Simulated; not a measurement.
# The (110) face of MoSi2 (12-atom slab): surface electronic structure, part 2 of 2

Wanted: the bands by layer, the work function or ionisation potential, and valence spectra of the (110) face of MoSi2 (12-atom slab).

DFT, PBE, plane-wave PAW, default files, scalar-relativistic.

So far: Set-up; Layer-resolved bands, DOS and potential.

**2. Layer-resolved bands, DOS and potential (continued)**

Table of broadened DOS, unweighted empty DOS by E, zero at the Fermi level; read off at these points:

| E (eV) | broadened DOS, unweighted empty DOS (states/eV/cell) |
| --- | --- |
| -0.93 | 6.4e-5 |
| -0.62 | 0.0112 |
| -0.33 | 0.355 |
| -0.03 | 2.42 |
| 0.07 | 3.46 |
| 0.38 | 5.65 |
| 0.47 | 5.85 |
| 0.68 | 5.56 |
| 0.97 | 4.10 |
| 1.38 | 4.02 |
| 1.68 | 4.66 |
| 1.98 | 5.33 |

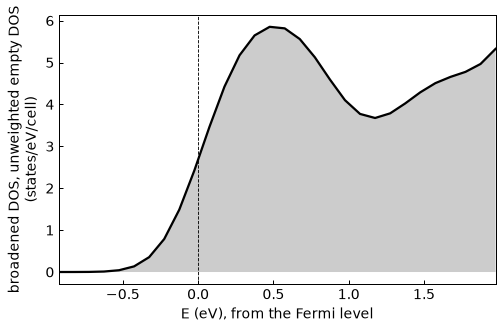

Broadened DOS, unweighted empty DOS against E.

Recipe: projected DOS times atomic cross section and asymmetry factor (unpolarised light, 54.7° from the beam), occupied states only, Fermi edge at 300 K, a Lorentzian width of 0.2 eV growing by 0.03 eV per eV of binding energy, and a resolution of 0.15 eV. Each atom is damped by exp[−depth/(λ cos θ)], θ = 30° from the normal, λ from the universal curve. Curves are cut 10 eV under the photon energy, above any shell that the free atom's threshold puts out of reach, or at the lower edge of the window: 11.2 eV at 21.2 eV, 14.7 eV at 40.8 eV, 14.7 eV at 60 eV, 14.7 eV at 1486.7 eV and 14.7 eV at 5950 eV. A star in tables and legends marks shells that hold the states left over by the projection (1.6 % of the filled ones), a stand-in for orbitals that the files don't project on. Matrix elements of the solid and inelastic losses aren't modelled, nor non-dipole terms, which matter above 3 keV.

Share of each shell in the spectrum's area (%), by photon energy:

| shell | 21.2 eV | 40.8 eV | 60 eV | 1486.7 eV | 5950 eV |
| --- | --- | --- | --- | --- | --- |
| Mo 5s | 0.0 | 0.1 | 0.4 | 1.5 | 7.0 |
| Mo 4d | 96.4 | 87.8 | 55.5 | 72.0 | 47.2 |
| Si 3s | 1.0 | 4.7 | 14.8 | 19.3 | 40.8 |
| Si 3p | 2.6 | 7.4 | 29.3 | 6.9 | 4.1 |

Cross sections used, in Mb an electron:

| shell | 21.2 eV | 40.8 eV | 60 eV | 1486.7 eV | 5950 eV |
| --- | --- | --- | --- | --- | --- |
| Mo 5s | 0.022 | 0.027 | 0.023 | 2.2e-4 | 1.5e-5 |
| Mo 4d | 5.0 | 1.6 | 0.24 | 8.4e-4 | 8.0e-6 |
| Si 3s | 0.13 | 0.19 | 0.15 | 5.3e-4 | 1.6e-5 |
| Si 3p | 0.15 | 0.14 | 0.13 | 8.8e-5 | 7.5e-7 |

Regions along c: top from 13.1 to 18.8 Å, middle from 9.7 to 13.1 Å.

States with weight above 0.08 nearest the zero at (½,0) of the zone, within the window kept, -8.0 to 2.9 eV (levels that the program groups as degenerate share a row):

| E (eV) | weight, total | weight, top | weight, middle |
| --- | --- | --- | --- |
| -1.26 | 1.00 | 0.34 | 0.33 |
| -1.09 | 1.00 | 0.39 | 0.23 |
| -0.56 | 1.00 | 0.38 | 0.24 |
| -0.54 | 1.00 | 0.43 | 0.13 |
| -0.49 | 1.00 | 0.22 | 0.57 |
| -0.24 | 1.00 | 0.21 | 0.59 |
| -0.18 | 1.00 | 0.31 | 0.39 |
| 0.26 | 1.00 | 0.20 | 0.61 |
| 0.80 | 1.00 | 0.32 | 0.37 |
| 1.22 | 1.00 | 0.28 | 0.44 |

States with weight above 0.08 nearest the zero at Γ of the zone, within the window kept, -8.0 to 2.9 eV (levels that the program groups as degenerate share a row):

| E (eV) | weight, total | weight, top | weight, middle |
| --- | --- | --- | --- |
| -1.78 | 1.00 | 0.30 | 0.40 |
| -1.44 | 1.00 | 0.23 | 0.54 |
| -0.85 | 1.00 | 0.40 | 0.20 |
| 0.23 | 1.00 | 0.36 | 0.28 |
| 0.38 | 1.00 | 0.47 | 0.06 |
| 0.42 | 1.00 | 0.30 | 0.40 |
| 0.49 | 1.00 | 0.46 | 0.09 |
| 0.52 | 1.00 | 0.47 | 0.07 |
| 0.70 | 1.00 | 0.37 | 0.26 |
| 0.75 | 1.00 | 0.48 | 0.05 |

States with weight above 0.08 nearest the zero at (0,½) of the zone, within the window kept, -8.0 to 2.9 eV (levels that the program groups as degenerate share a row):

| E (eV) | weight, total | weight, top | weight, middle |
| --- | --- | --- | --- |
| -2.89 | 2.00 | 0.59 | 0.84 |
| -2.23 | 2.00 | 0.22 | 1.56 |
| -1.89 | 2.00 | 0.61 | 0.79 |
| -1.69 | 2.00 | 0.91 | 0.17 |
| -1.44 | 2.00 | 0.74 | 0.53 |
| -0.47 | 2.00 | 0.54 | 0.92 |
| 0.84 | 2.00 | 0.84 | 0.32 |
| 1.92 | 2.00 | 0.56 | 0.89 |
| 2.42 | 2.00 | 0.58 | 0.84 |
| 2.55 | 2.00 | 0.56 | 0.89 |

States with weight above 0.08 nearest the zero at (½,½) of the zone, within the window kept, -8.0 to 2.9 eV (levels that the program groups as degenerate share a row):

| E (eV) | weight, total | weight, top | weight, middle |
| --- | --- | --- | --- |
| -2.89 | 2.00 | 0.59 | 0.84 |
| -2.23 | 2.00 | 0.22 | 1.56 |
| -1.89 | 2.00 | 0.61 | 0.79 |
| -1.69 | 2.00 | 0.91 | 0.17 |
| -1.44 | 2.00 | 0.74 | 0.53 |
| -0.47 | 2.00 | 0.54 | 0.92 |
| 0.84 | 2.00 | 0.84 | 0.32 |
| 1.92 | 2.00 | 0.56 | 0.89 |
| 2.42 | 2.00 | 0.58 | 0.84 |
| 2.55 | 2.00 | 0.56 | 0.89 |

The largest force component on a free atom is 0.031 eV/Å, a little over the usual target of 0.03 eV/Å. At the Fermi level the DOS is 5.22 states/eV a cell, and on the broadened curves Mo 4d holds 60 % of the total there.

**3. Core levels by total-energy differences**

XPS shifts tell sites apart. Each chosen atom gets a core hole in a self-consistent pass of its own.

File input.yaml:

```yaml
crystal:
  lattice:
    - [4.5352872291, 0.0, 0.0]
    - [-2.2578503814, 3.9220035256, 0.0]
    - [0.0, 0.0, 22.7882250994]
  atoms:
    - { symbol: Mo_h, position: [1.0, 1.0, 0.6450099879] }
    - { symbol: Si_h, position: [0.3255074365, 0.6627537183, 0.6495640494] }
    - { symbol: Si, position: [0.6744925635, 0.3372462817, 0.6495640494] }
    - { symbol: Mo_h, position: [1.0, 0.5, 0.549647168] }
    - { symbol: Si, position: [0.334, 0.167, 0.549647168] }
    - { symbol: Si_h, position: [0.666, 0.833, 0.549647168] }
    - { symbol: Mo_h, position: [1.0, 1.0, 0.450352832] }
    - { symbol: Si, position: [0.334, 0.667, 0.450352832] }
    - { symbol: Si_h, position: [0.666, 0.333, 0.450352832] }
    - { symbol: Mo, position: [1.0, 0.5, 0.3549900121] }
    - { symbol: Si, position: [0.3255074365, 0.1627537183, 0.3504359506] }
    - { symbol: Si, position: [0.6744925635, 0.8372462817, 0.3504359506] }
kpoints:
  mp_grid: { grid: [10, 10, 1] }
scf:
  occupations: { method: fermi_dirac, width: 0.05 }
  n_extra_bands: 11
hamiltonian:
  xc: pbe
  pseudopotentials: { kind: paw }
output:
  forces: true
  write_potential: true
  volumetric_format: []
  core_levels:
    shells: { Si_h: "2p", Mo_h: "3d" }
    counted_from: fermi_level
    add_spin: always
```

Command:

```bash
> dft run input.yaml --threads 8 --pin off --max-ram 23552MiB --backend cpu --events-out ev --progress --plain --runs-dir out
```

Numbers of over 12 decimals in the logs are rounded to 6 here.

The log of the run:

```text
[...]
Crystal: 12 atoms, lattice volume = 405.344 Å³
Basis set: ecut = 420 eV, 7927 PW (Γ), exchange–correlation on 64×64×320 points (8 copies of the dense FFT grid, shifted against one another)
Bands: 55, of which v1, the nominal top of the filled ones, is band 44 counted from 1 (43 counted from 0)
Symmetry: 2 space group operations
[...]
k-points: 31 of 100 (time reversal used)
[...]
SCF iter   1: F=—  HF=-24911.835818 eV  |F-HF|=—  |Δ(HF+E_count)|=         —  Δρ=6.38e-3  dr2=1.40e0  ethr=1.77e-3  ⟨swp⟩=11.0  Hψ=9933  notcnv=0  defer=17
[...]
SCF iter  10: F=-24911.706059 eV  HF=-24911.706059 eV  |F-HF|=3.83e-9  |Δ(HF+E_count)|=   3.28e-8  Δρ=1.16e-6  dr2=9.28e-9  ethr=1.14e-10  ⟨swp⟩=26.0  Hψ=15853  notcnv=0
SCF 1 converged in 10 iterations: F = -24911.706059 eV  dr2 = 9.28e-9
[...]
── core hole 1/6: 3d of Mo_h 0 ──
── 3d of Mo_h 0: 226.348 eV over the cell without the hole, in 18 iterations ──
── core hole 2/6: 2p of Si_h 1 ──
── 2p of Si_h 1: 99.170 eV over the cell without the hole, in 15 iterations ──
── core hole 3/6: 3d of Mo_h 3 ──
── 3d of Mo_h 3: 226.783 eV over the cell without the hole, in 15 iterations ──
── core hole 4/6: 2p of Si_h 5 ──
── 2p of Si_h 5: 99.450 eV over the cell without the hole, in 15 iterations ──
── core hole 5/6: 3d of Mo_h 6 ──
── 3d of Mo_h 6: 226.783 eV over the cell without the hole, in 15 iterations ──
── core hole 6/6: 2p of Si_h 8 ──
── 2p of Si_h 8: 99.450 eV over the cell without the hole, in 15 iterations ──
SCF converged after 10 iterations
Free energy (F): -24911.706059 eV
[...]
Internal energy: -24911.663186 eV  (E = F + TS)
E sigma→0 (E₀):  -24911.684623 eV
Entropy (-TS):   -0.042873 eV (-3.573 meV/atom)
Fermi energy:    3.779421 eV
[...]
--- Forces (eV/Å), atoms counted from 1 ---
  atom   1  Mo_h    -0.00000015    -0.00000009     0.01228316
  atom   2  Si_h     0.03126780     0.01800050    -0.00274849
  atom   3  Si      -0.03126780    -0.01800050    -0.00274841
  atom   4  Mo_h     0.00000006     0.00000004    -0.36335654
  atom   5  Si      -0.24244182    -0.13957085     0.32914857
  atom   6  Si_h     0.24244169     0.13957077     0.32914842
  atom   7  Mo_h    -0.00000031    -0.00000018     0.36335621
  atom   8  Si      -0.24244159    -0.13957071    -0.32914851
  atom   9  Si_h     0.24244182     0.13957084    -0.32914866
  atom  10  Mo       0.00000004     0.00000003    -0.01228288
  atom  11  Si       0.03126785     0.01800053     0.00274866
  atom  12  Si      -0.03126776    -0.01800047     0.00274871
  max |Σ_I F_I| component: 2.46e-7 eV/Å
--- Band table (eV; the first three rows and the last of 31) ---
  k-point 0: bands = [... 40 lower, 2.9285, 4.0144, 4.1598, 4.2044, 4.2672, 4.3016, 4.4846, 4.5300, ... 7 higher]
  k-point 1: bands = [... 40 lower, 2.9762, 3.7881, 3.9430, 4.0502, 4.1123, 4.1658, 4.3115, 4.3783, ... 7 higher]
  k-point 2: bands = [... 40 lower, 2.8831, 3.1477, 3.6307, 3.7483, 3.8451, 3.9407, 4.1580, 4.4508, ... 7 higher]
  k-point 30: bands = [... 40 lower, 3.2158, 3.2404, 3.2919, 3.5420, 3.6031, 4.0369, 4.5828, 4.9959, ... 7 higher]
--- Core levels from the Fermi level (as output.core_levels.counted_from types it; a hole's nearest image at 4.5 Å) ---
  the holes have spin, as output.core_levels.add_spin types it
  atom         alike  shell      binding/eV   shift/eV difference/eV images/eV   SCF
  Mo_h 0           1     3d         226.348     +0.000       226.348         –    18
  Si_h 1           1     2p          99.170     +0.000        99.170         –    15
  Mo_h 3           1     3d         226.783     +0.435       226.783         –    15
  Si_h 5           1     2p          99.450     +0.280        99.450         –    15
  Mo_h 6           1     3d         226.783     +0.435       226.783         –    15
  Si_h 8           1     2p          99.450     +0.280        99.450         –    15
  the dataset of Mo_h with a 3d hole: scattering error 0.005 eV; free atom: scalar-relativistic, large and small components
  the two lines of Mo_h's 3d: 3d3/2 +1.908 eV and 3d5/2 -1.272 eV off its levels, 2 : 3 in strength
  the dataset of Si_h with a 2p hole: scattering error 0.000 eV (0.000 eV in the local channel); free atom: scalar-relativistic, large and small components
  the two lines of Si_h's 2p: 2p1/2 +0.408 eV and 2p3/2 -0.204 eV off its levels, 1 : 2 in strength
```

Run time: 4.6 min. Hardware: 8 threads of Arm Neoverse V1, shared host; peak memory 2 GiB.

Numbers from this step:

* symmetry operations: 2

Each level is the free energy with the hole less that without it. The electron goes to the Fermi level, so the difference is a binding energy from E_F. The hole's nearest image is 4.5 Å away.

| atom | region | shell | level (eV) | shift (eV) | j lines (eV) | doubts |
| --- | --- | --- | --- | --- | --- | --- |
| Mo1 | layer 1 | 3d | 226.35 | -0.44 | 228.26 / 225.08 | - |
| Si2 | layer 1 | 2p | 99.17 | -0.28 | 99.58 / 98.97 | - |
| Mo4 | layer 2 | 3d | 226.78 | -0.00 | 228.69 / 225.51 | - |
| Si6 | layer 2 | 2p | 99.45 | +0.00 | 99.86 / 99.25 | - |
| Mo7 | layer 3 | 3d | 226.78 | +0.00 | 228.69 / 225.51 | - |
| Si9 | layer 3 | 2p | 99.45 | +0.00 | 99.86 / 99.25 | - |

Levels of p, d and f shells are means over their two j lines, weighted by degeneracy; the splitting comes from the atom's own solve. Shifts count from the last listed atom of each element.

The intensity has structure finer than the step of the table below, so its rows give means over 0.25 eV, whole bins alone (the curve runs from 224 to 230 eV). Peaks (eV: height): 225.071: 50.2, 225.514: 100, 228.254: 33.5, 228.697: 66.6.

The Mo 3d lines of the listed atoms alone (other atoms of the cell aren't counted), as Gaussians 0.3 eV wide, no depth weighting. The intensity by Mo 3d level; means over each step:

| Mo 3d level (eV) | intensity (%) |
| --- | --- |
| 224.25 | 0 |
| 224.50 | 0.0137 |
| 224.75 | 3.69 |
| 225.00 | 37.8 |
| 225.25 | 40.0 |
| 225.50 | 86.0 |
| 225.75 | 23.6 |
| 226.00 | 0.286 |
| 226.25 | 1.0e-4 |
| 226.50 | 0 |
| 226.75 | 0 |
| 227.00 | 0 |
| 227.25 | 0 |
| 227.50 | 0 |
| 227.75 | 0.0633 |
| 228.00 | 6.43 |
| 228.25 | 29.0 |
| 228.50 | 32.6 |
| 228.75 | 52.9 |
| 229.00 | 6.54 |
| 229.25 | 0.0322 |
| 229.50 | 0 |

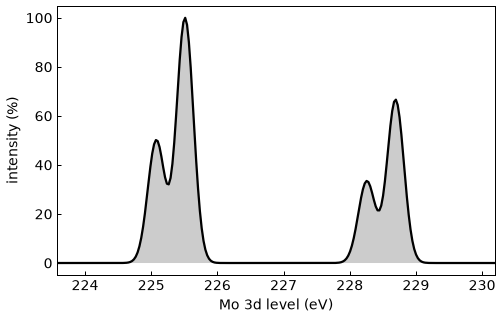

Intensity against Mo 3d level.

The Si 2p lines of the listed atoms alone (other atoms of the cell aren't counted), as Gaussians 0.8 eV wide, no depth weighting. Intensity against Si 2p level; read off at these points:

| Si 2p level (eV) | intensity (%) |
| --- | --- |
| 97.50 | 0.00291 |
| 98.00 | 0.619 |
| 98.50 | 17.8 |
| 99.00 | 83.5 |
| 99.26 | 100.0 |
| 99.50 | 88.9 |
| 100.00 | 41.3 |
| 100.50 | 5.68 |
| 101.00 | 0.112 |

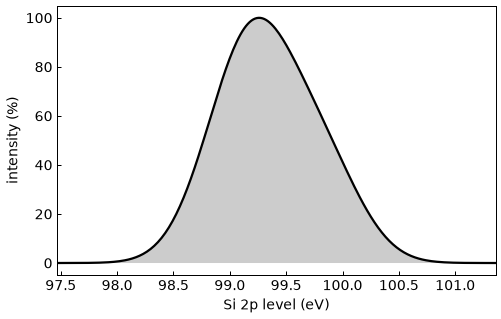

Intensity against Si 2p level.

**4. What came out**

* work function: 4.19 eV
* states held at the top: 0.38 eV at Γ (47 % on each face); 0.75 eV at Γ (48 % on each face)
* Mo 4d centre of the filled part above −10 eV, from the plotted curve, layer 1: -2.46 eV
* Mo 4d centre of the filled part above −10 eV, from the plotted curve, layer 3: -3.03 eV
* Mo core shifts among the listed atoms, from the last listed one: -0.44 to +0.00 eV
* Si core shifts among the listed atoms, from the last listed one: -0.28 to +0.00 eV

**Reading.** The Fermi level of the (110) face of MoSi2 (12-atom slab) lies 4.19 eV below the vacuum. 2 levels of weight over 0.3 between −3.0 and 2.9 eV at the labelled points keep to the outer layers (over 36 % in the top region, under 6 % in the middle), as surface states do (in so thin a slab a quantum-well level with a node in the middle can look the same); of these the nearest to the zero is at 0.38 eV (Γ), an empty state that only inverse or two-photon photoemission would see. Core shifts: Mo -0.44 to +0.00 eV; Si -0.28 to +0.00 eV. Among the sites run, the most bound Mo 3d level is that of Mo7 (layer 3), tied with Mo4, bonded to 10 Si; the least bound, 0.44 eV shallower, that of Mo1 (layer 1), bonded to 8 Si. Among the sites run, the most bound Si 2p level is that of Si6 (layer 2), tied with Si9, bonded to 5 Mo and 5 Si; the least bound, 0.28 eV shallower, that of Si2 (layer 1), bonded to 4 Mo and 4 Si. At 21.2 eV the valence spectrum has its highest listed peaks within 10.8 eV at 0.5 eV (Mo 4d) and 1.8 eV (Mo 4d). At 1486.7 eV the valence spectrum has its highest listed peaks within 13 eV at 0.5 eV (Mo 4d) and 1.8 eV (Mo 4d). The shell named is the one with most of the intensity, cross sections included, not always the one with most states there. In the main run, from 1486.7 eV towards hard X-rays the Si 3s share grows by 22 points, as its cross section falls more slowly with photon energy than those of the shells it gains on. The slab's own atoms span 6.8 Å, so bulk bands appear as a few quantum-well levels, and states of the two faces can mix.

[Logs are printed without paths, hosts, clocks, repeated set-up lines and the standing remarks that a program may print on its own settings, such as how far it seeks lower states.]

[Hosts, paths, dates, database ids (printed as entryN), source tags and the programs' standing remarks are cut or masked in the printed files.]

[Maps of the electrostatic potential energy from the program leave out the sawtooth potential of an applied field or a dipole correction, so their vacuum need not be flat; work functions include it.]
